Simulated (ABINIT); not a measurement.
# Al: phonon dispersion

Aluminum (Al) in the cubic space group Fm3̄m; a = 4.015 Å. The plot shows phonons computed with PBEsol in ABINIT by linear response on a 4 × 4 × 4 mesh of wavevectors (a plane-wave cutoff of 435 eV and 12 × 12 × 12 k-points), at the computed lattice constants. The density of states beside it is slightly smoothed.

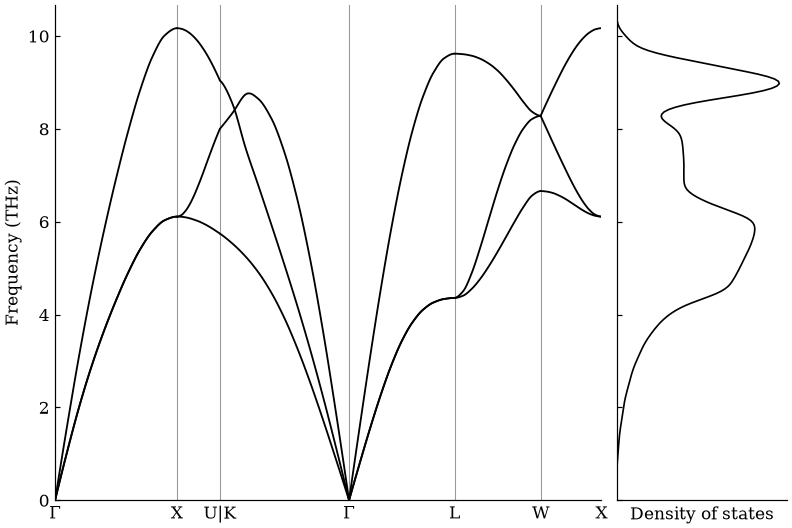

The highest frequency on these lines is 10.17 THz, at X. The slopes of the acoustic branches next to Γ give speeds of sound towards X of 4.2 km/s for the two transverse waves and 6.5 km/s for the longitudinal one. With these modes the heat capacity at 300 K is 91 % of the Dulong–Petit value.

```
point  frequencies (THz)
    Γ          0.00 (3×)
    X   6.11 (2×), 10.17
 U, K   5.74, 8.00, 9.04
    L    4.36 (2×), 9.62
    W    6.66, 8.28 (2×)
```

Measured cost of this study's runs, whether or not they are used above (ABINIT, PBEsol, Al, 1 atom, k-mesh 12×12×12, cutoff 16 Ha), on shared hosts:

| run | q-mesh | hardware | wall time |
| --- | --- | --- | --- |
| single point | – | 2 MPI ranks of AMD EPYC 7R13 (Zen 3) | 2.9 s |
| phonons by linear response | 4×4×4 | 2 MPI ranks of AMD EPYC 7R13 (Zen 3) | 3.9 min |
| phonon dispersion | 4×4×4 | 1 thread of AMD EPYC 7R13 (Zen 3) | 0.67 s |

Each time is that of one step. Some steps read the files of earlier runs, which need not all be listed here.
